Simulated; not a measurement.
# MgTe (F-43m): birefringence under uniaxial strain

Cubic MgTe (F-43m) is strained along the cube axis z = [001] with x and y held fixed, and the static electronic response is computed along x and z.

Cell: a, b, c = 4.571, 4.571, 4.571 Å (primitive vectors), 2 atoms.

Method: PBE, independent particles, k-mesh 6×6×6 with interpolation inside its cells, Gaussian parameter 0.1 eV.

Launch of the response step: `dft run input.yaml --threads 4 --pin off --max-ram 8192MiB --backend cpu --events-out ev --progress --plain --runs-dir out`. The series took 2.4 min in all, on 4 threads of AMD EPYC (Zen 3), with other jobs on the host.

| strain along z (%) | ε∞ along x | ε∞ along z | ε_z − ε_x |
| --- | --- | --- | --- |
| -2.0 | 6.0786 | 6.0262 | -0.0524 |
| -1.0 | ? | ? | ? |
| +0.0 | 6.0526 | 6.0526 | +0.0000 |
| +1.0 | 6.0426 | 6.0701 | +0.0275 |
| +2.0 | 6.0346 | 6.0904 | +0.0559 |
| +3.0 | 6.0284 | 6.1137 | +0.0853 |

To first order the splitting is linear in the strain, ε_z − ε_x = −ε² (p₁₁ − p₁₂) · strain.

Working, on the rows shown:

| x = strain | y = ε_z − ε_x |
| --- | --- |
| -0.02 | -0.0524 |
| 0 | 0 |
| 0.01 | 0.0275 |
| 0.02 | 0.0559 |
| 0.03 | 0.0853 |

Means: x̄ = 0.008, ȳ = 0.02326. Σ(x − x̄)(y − ȳ) = 0.00407, Σ(x − x̄)² = 0.00148. Slope = 0.00407 / 0.00148 = 2.75; intercept = ȳ − slope · x̄ = 0.0012622. The line misses the rows shown by at most 0.0015.

Task: Fill in the last column of the withheld row.

Result: At x = -0.01 the line gives y = -0.026235. The run gave -0.0267, so the interpolation is off by 0.00046, 0.3 % of the range in the table.

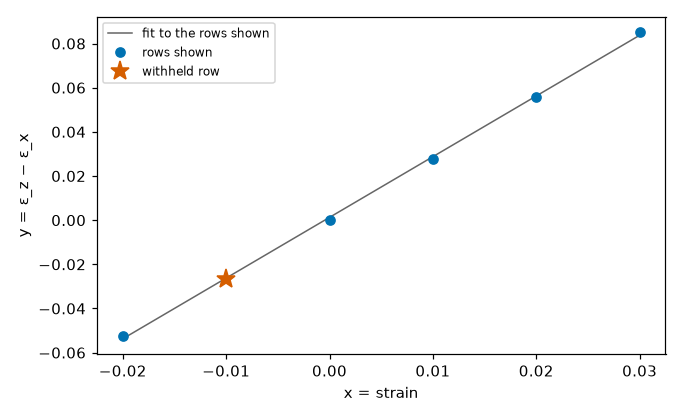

Between the rows on either side of x = 0 the slope is (0.0275 − -0.0267) / (0.01 − (-0.01)) = 2.71. So p₁₁ − p₁₂ = −2.71 / 6.05² = -0.074, and 1 % of strain gives n_z − n_x = +0.0055. These are long-wavelength values at fixed fractional positions; over small gaps they hang strongly on the gap. Excitons are left out and so are local fields; PBE gaps are as a rule too small. Spin-orbit coupling is left out.
